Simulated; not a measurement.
**C2H4ClFSSi: one molecule under many settings**

Aim: run C2H4ClFSSi under a spread of inputs, and see what each costs and gives.

Computed with an electronic-structure code, Gaussian basis. Level: the settings change from run to run.

### Step 1. The molecule

The structure was relaxed beforehand with PBE0-D4 in a triple-zeta def2 set.

SMILES `CC(=S)[SiH](F)Cl`, 10 atoms, charge 0, spin multiplicity 1.

Atoms are counted from 1 here; the program's logs count them from 0.

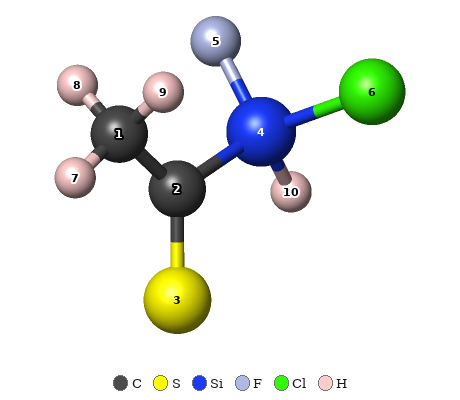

The geometry (carbon dark grey, sulfur yellow, silicon blue, fluorine light blue, chlorine green, hydrogen pink); atoms are numbered from 1 in the order of the file.

### Step 2. revPBE0/def2-SVPD

Set apart from the defaults: multiplicity 3, coordinates scaled by 1.05, D3(BJ) dispersion, relativity set to scalar.

Contents of in.yaml:

```yaml
crystal:
  periodic: [false, false, false]
  atoms:
    - {symbol: C, position_ang: [-0.406756, -1.275507, 0.798648]}
    - {symbol: C, position_ang: [0.654049, -0.270860, 0.251217]}
    - {symbol: S, position_ang: [2.305859, -0.287667, 0.650960]}
    - {symbol: Si, position_ang: [0.128947, 1.194995, -0.947643]}
    - {symbol: F, position_ang: [-0.993261, 0.632550, -2.054990]}
    - {symbol: Cl, position_ang: [-0.830001, 2.707070, 0.232572]}
    - {symbol: H, position_ang: [0.064103, -2.051573, 1.495854]}
    - {symbol: H, position_ang: [-0.932430, -1.803570, -0.078096]}
    - {symbol: H, position_ang: [-1.230602, -0.700335, 1.360475]}
    - {symbol: H, position_ang: [1.327453, 1.801243, -1.705953]}
basis:
  gaussian: {orbitals: def2-SVPD}
magnetization: {spin_polarized: true, initial_magnetization: 2}
hamiltonian: {xc: {name: revPBE0}, dispersion: d3bj, pseudopotentials: {relativity: scalar}}
output: {forces: true}
```

On the command line:

```bash
dft run in.yaml --threads 4 --pin off --events-out ev --progress --plain --max-ram 10444MiB
```

Standard output (excerpt; [...] marks lines left out):

```text
Functional definition: revPBE0
  name "revPBE0"
  cite "Zhang & Yang, Phys. Rev. Lett. 80, 890 (1998) doi:10.1103/PhysRevLett.80.890"
  cite "Adamo & Barone, J. Chem. Phys. 110, 6158 (1999) doi:10.1063/1.478522"
  cite "Perdew, Burke & Ernzerhof, Phys. Rev. Lett. 77, 3865 (1996) doi:10.1103/PhysRevLett.77.3865"
[...]
1661 factors; integrals over basis functions are off by at most 9.5e-4 eV
[...]
mean field -36150.09378777 eV, -1328.4914432869 hartree, gradient 6.1e-5 eV, S^2 2.008820; 2 other end points of the search recorded, 0 dependent functions left out
[...]
reference -36150.09384610 eV, -1328.4914454305 hartree; 37, 35 occupied and 136, 138 virtual orbitals, 1661 factors
Total energy: -36150.69398425 eV, -1328.5135001008 hartree
Relativity: scalar
Atom 0 at    -0.406756    -1.275507     0.798648 Å, force    -0.267312     0.218582    -0.151322 eV/Å
Atom 1 at     0.654049    -0.270860     0.251217 Å, force    -1.089247     0.541434    -0.807299 eV/Å
Atom 2 at     2.305859    -0.287667     0.650960 Å, force    -0.385341    -0.093742     0.006014 eV/Å
Atom 3 at     0.128947     1.194995    -0.947643 Å, force     0.151456    -0.748518     0.632048 eV/Å
Atom 4 at    -0.993261     0.632550    -2.054990 Å, force     0.797423     0.471294     0.900901 eV/Å
Atom 5 at    -0.830001     2.707070     0.232572 Å, force     0.462049    -0.814364    -0.766280 eV/Å
Atom 6 at     0.064103    -2.051573     1.495854 Å, force    -0.619771     0.980756    -0.893439 eV/Å
Atom 7 at    -0.932430    -1.803570    -0.078096 Å, force     0.769010     0.563373     1.118950 eV/Å
Atom 8 at    -1.230602    -0.700335     1.360475 Å, force     1.105119    -0.749645    -0.571502 eV/Å
Atom 9 at     1.327453     1.801243    -1.705953 Å, force    -0.923388    -0.369170     0.531927 eV/Å
Dipole moment:     0.189763    -0.287645     0.138649 e Å
```

Run time: 17 s. Hardware: 4 threads, shared host; peak memory 0.78 GiB.

Largest force 1.470 eV/Å, dipole 1.78 D, ⟨S²⟩ 2.009.

### Step 3. r2SCAN0/cc-pVDZ

Options: unrestricted orbitals.

Contents of in.yaml:

```yaml
crystal:
  periodic: [false, false, false]
  atoms:
    - {symbol: C, position_ang: [-0.387387, -1.214769, 0.760617]}
    - {symbol: C, position_ang: [0.622904, -0.257962, 0.239254]}
    - {symbol: S, position_ang: [2.196056, -0.273969, 0.619962]}
    - {symbol: Si, position_ang: [0.122807, 1.138090, -0.902517]}
    - {symbol: F, position_ang: [-0.945963, 0.602429, -1.957133]}
    - {symbol: Cl, position_ang: [-0.790477, 2.578162, 0.221498]}
    - {symbol: H, position_ang: [0.061050, -1.953879, 1.424623]}
    - {symbol: H, position_ang: [-0.888029, -1.717686, -0.074377]}
    - {symbol: H, position_ang: [-1.172002, -0.666986, 1.295690]}
    - {symbol: H, position_ang: [1.264241, 1.715470, -1.624717]}
basis:
  gaussian: {orbitals: cc-pVDZ}
magnetization: {spin_polarized: true, initial_magnetization: 0}
hamiltonian: {xc: {name: r2SCAN0}}
output: {forces: true}
```

Launched as before.

Standard output (excerpt; [...] marks lines left out):

```text
Functional definition: r2SCAN0
  name "r2SCAN0"
  cite "Bursch, Neugebauer, Ehlert & Grimme, J. Chem. Phys. 156, 134105 (2022) doi:10.1063/5.0086040"
  cite "Furness, Kaplan, Ning, Perdew & Sun, J. Phys. Chem. Lett. 11, 8208 (2020) doi:10.1021/acs.jpclett.0c02405"
  cite "Furness, Kaplan, Ning, Perdew & Sun, J. Phys. Chem. Lett. 11, 9248 (2020) doi:10.1021/acs.jpclett.0c03077"
  parent r2scan
[...]
1135 factors; integrals over basis functions are off by at most 7.6e-4 eV
[...]
mean field -36088.97972393 eV, -1326.2455428654 hartree, gradient 4.7e-5 eV, S^2 0.000000; 2 other end points of the search recorded, 0 dependent functions left out
[...]
reference -36088.97973218 eV, -1326.2455431685 hartree; 36, 36 occupied and 80, 80 virtual orbitals, 1135 factors
Total energy: -36088.97973218 eV, -1326.2455431685 hartree
Atom 0 at    -0.387387    -1.214769     0.760617 Å, force     0.025615     0.005777    -0.021011 eV/Å
Atom 1 at     0.622904    -0.257962     0.239254 Å, force    -0.347339    -0.067283    -0.006703 eV/Å
Atom 2 at     2.196056    -0.273969     0.619962 Å, force     0.507662    -0.037656     0.148172 eV/Å
Atom 3 at     0.122807     1.138090    -0.902517 Å, force     1.144447     0.309384     0.657562 eV/Å
Atom 4 at    -0.945963     0.602429    -1.957133 Å, force    -1.079840    -0.525795    -1.013956 eV/Å
Atom 5 at    -0.790477     2.578162     0.221498 Å, force    -0.223820     0.322168     0.253315 eV/Å
Atom 6 at     0.061050    -1.953879     1.424623 Å, force     0.057340    -0.088735     0.082630 eV/Å
Atom 7 at    -0.888029    -1.717686    -0.074377 Å, force    -0.059715    -0.042283    -0.108450 eV/Å
Atom 8 at    -1.172002    -0.666986     1.295690 Å, force    -0.087879     0.078340     0.053347 eV/Å
Atom 9 at     1.264241     1.715470    -1.624717 Å, force     0.063530     0.046083    -0.044907 eV/Å
Dipole moment:    -0.109817    -0.240590     0.052673 e Å
```

Run time: 15 s. Hardware: 4 threads, shared host.

Largest force 1.572 eV/Å, dipole 1.30 D, ⟨S²⟩ 0.000.

### Step 4. HSE06/ANO-RCC-VTZP

This run has D3(BJ) dispersion, the search for lower states set to light.

Edit in.yaml of step 3 so:

```diff
@@ -14,5 +14,4 @@
 basis:
-  gaussian: {orbitals: cc-pVDZ}
-magnetization: {spin_polarized: true, initial_magnetization: 0}
-hamiltonian: {xc: {name: r2SCAN0}}
-output: {forces: true}
+  gaussian: {orbitals: ANO-RCC-VTZP}
+hamiltonian: {xc: {name: HSE06}, dispersion: d3bj}
+scf: {lower_state_search: light}
```

Launched as before.

Standard output (excerpt; [...] marks lines left out):

```text
Functional definition: HSE06
  name "HSE06"
  cite "Heyd, Scuseria & Ernzerhof, J. Chem. Phys. 118, 8207 (2003) doi:10.1063/1.1564060"
  cite "Krukau, Vydrov, Izmaylov & Scuseria, J. Chem. Phys. 125, 224106 (2006) doi:10.1063/1.2404663"
  cite "Heyd & Scuseria, J. Chem. Phys. 120, 7274 (2004) doi:10.1063/1.1668634"
  cite "Ernzerhof & Perdew, J. Chem. Phys. 109, 3313 (1998) doi:10.1063/1.476928"
  cite "Perdew, Burke & Ernzerhof, Phys. Rev. Lett. 77, 3865 (1996) doi:10.1103/PhysRevLett.77.3865"
  parent pbe
[...]
  # The whole range is PBE's own exchange, as in plane waves. The composition of these papers is wPBEh.
[...]
1974 factors; their error is unknown
123 factors; integrals over basis functions are off by at most 1.5e-6 eV
[...]
mean field -36169.05570543 eV, -1329.1882809080 hartree, gradient 4.9e-5 eV, S^2 0.000000; 0 other end points of the search recorded, 0 dependent functions left out
reference -36169.05577330 eV, -1329.1882834022 hartree; 36, 36 occupied and 212, 212 virtual orbitals, 1974 factors
Total energy: -36169.28380333 eV, -1329.1966633513 hartree
Relativity: scalar
```

Wall time 17 s (4 threads, shared host); peak memory 0.86 GiB.

### Step 5. SPW92/aug-cc-pVTZ

Set apart from the defaults: a point charge of 1.00 e beside it.

Edit in.yaml of step 4 so:

```diff
@@ -14,4 +14,4 @@
 basis:
-  gaussian: {orbitals: ANO-RCC-VTZP}
-hamiltonian: {xc: {name: HSE06}, dispersion: d3bj}
-scf: {lower_state_search: light}
+  gaussian: {orbitals: aug-cc-pVTZ, point_charges: [{charge: 1.00, position_ang: [6.422, 0.651, -0.066]}]}
+hamiltonian: {xc: {name: SPW92}}
+output: {forces: true}
```

Launched as before.

Standard output (excerpt; [...] marks lines left out):

```text
Functional definition: SPW92
  name "SPW92"
  cite "Dirac, Proc. Camb. Phil. Soc. 26, 376 (1930) doi:10.1017/S0305004100016108"
  cite "Slater, Phys. Rev. 81, 385 (1951) doi:10.1103/PhysRev.81.385"
  cite "Perdew & Wang, Phys. Rev. B 45, 13244 (1992) doi:10.1103/PhysRevB.45.13244"
[...]
1871 factors; their error is unknown
[...]
mean field -35951.69481372 eV, -1321.2004154702 hartree, gradient 2.0e-5 eV, S^2 0.000000; 0 other end points of the search recorded, 0 dependent functions left out
[...]
reference -35951.69488229 eV, -1321.2004179900 hartree; 36, 36 occupied and 344, 344 virtual orbitals, 1871 factors
Total energy: -35951.69488229 eV, -1321.2004179900 hartree
Atom 0 at    -0.387387    -1.214769     0.760617 Å, force     0.747950     0.499818    -0.204179 eV/Å
Atom 1 at     0.622904    -0.257962     0.239254 Å, force    -0.785238    -0.224771    -0.018892 eV/Å
Atom 2 at     2.196056    -0.273969     0.619962 Å, force     0.559463    -0.109153     0.184759 eV/Å
Atom 3 at     0.122807     1.138090    -0.902517 Å, force    -0.330425     0.109184     0.199998 eV/Å
Atom 4 at    -0.945963     0.602429    -1.957133 Å, force    -0.091049    -0.123961    -0.102716 eV/Å
Atom 5 at    -0.790477     2.578162     0.221498 Å, force     0.083925    -0.097684     0.008145 eV/Å
Atom 6 at     0.061050    -1.953879     1.424623 Å, force     0.128384    -0.213695     0.197605 eV/Å
Atom 7 at    -0.888029    -1.717686    -0.074377 Å, force    -0.181420    -0.086411    -0.262882 eV/Å
Atom 8 at    -1.172002    -0.666986     1.295690 Å, force    -0.258279     0.179797     0.101623 eV/Å
Atom 9 at     1.264241     1.715470    -1.624717 Å, force     0.278165     0.073523    -0.114844 eV/Å
Dipole moment:    -0.609087    -0.244257     0.081771 e Å
```

Wall time 11 s (4 threads, shared host); peak memory 0.85 GiB.

Largest force 0.922 eV/Å, dipole 3.18 D.

### Step 6. wB97X-V/pcseg-2

Set apart from the defaults: a grid of angular degree 47, the search for lower states set to off.

Edit in.yaml of step 5 so:

```diff
@@ -14,4 +14,5 @@
 basis:
-  gaussian: {orbitals: aug-cc-pVTZ, point_charges: [{charge: 1.00, position_ang: [6.422, 0.651, -0.066]}]}
-hamiltonian: {xc: {name: SPW92}}
+  gaussian: {orbitals: pcseg-2, final_grid: {core_spheres: 20, valence_spheres: 16, degree: 47}}
+hamiltonian: {xc: {name: wB97X-V}}
+scf: {lower_state_search: off}
 output: {forces: true}
```

Launched as before.

Standard output (excerpt; [...] marks lines left out):

```text
Functional definition: wB97X-V
  name "wB97X-V"
  cite "Mardirossian & Head-Gordon, Phys. Chem. Chem. Phys. 16, 9904 (2014) doi:10.1039/C3CP54374A"
  cite "Becke, J. Chem. Phys. 107, 8554 (1997) doi:10.1063/1.475007"
  cite "Vydrov & Van Voorhis, J. Chem. Phys. 133, 244103 (2010) doi:10.1063/1.3521275"
[...]
      + integral(e_c_pw_opposite_spin*poly(b97_u_opposite, cos0, cos1)) + vv10(b, c)
[...]
1466 factors; their error is unknown
299 factors; integrals over basis functions are off by at most 4.3e-5 eV
[...]
mean field -36091.69147340 eV, -1326.3451978202 hartree, gradient 5.7e-6 eV, S^2 0.000000; 0 other end points of the search recorded, 0 dependent functions left out
[...]
reference -36091.69147107 eV, -1326.3451977347 hartree; 36, 36 occupied and 212, 212 virtual orbitals, 1466 factors
Total energy: -36091.69147107 eV, -1326.3451977347 hartree
[...]
Atom 1 at     0.622904    -0.257962     0.239254 Å, force     0.357048     0.177466    -0.084019 eV/Å
Atom 2 at     2.196056    -0.273969     0.619962 Å, force    -0.102041    -0.049336     0.012886 eV/Å
Atom 3 at     0.122807     1.138090    -0.902517 Å, force     0.011894     0.158148    -0.032284 eV/Å
Atom 4 at    -0.945963     0.602429    -1.957133 Å, force    -0.023639    -0.030809     0.000481 eV/Å
Atom 5 at    -0.790477     2.578162     0.221498 Å, force     0.011171    -0.037701    -0.030600 eV/Å
Atom 6 at     0.061050    -1.953879     1.424623 Å, force    -0.003577    -0.000124    -0.000356 eV/Å
Atom 7 at    -0.888029    -1.717686    -0.074377 Å, force     0.026259    -0.009803     0.005301 eV/Å
Atom 8 at    -1.172002    -0.666986     1.295690 Å, force     0.021586    -0.001686     0.015633 eV/Å
Atom 9 at     1.264241     1.715470    -1.624717 Å, force    -0.049907    -0.026069     0.026648 eV/Å
Dipole moment:    -0.110190    -0.229310     0.041869 e Å
Checks for a lower state left out: stability, starts, cluster_reference, orbital_swaps, neighbouring_geometries, increment
```

It took 17 s on 4 threads, shared host; peak memory 0.85 GiB.

Largest force 0.407 eV/Å, dipole 1.24 D.

[end of part 1 of 2]
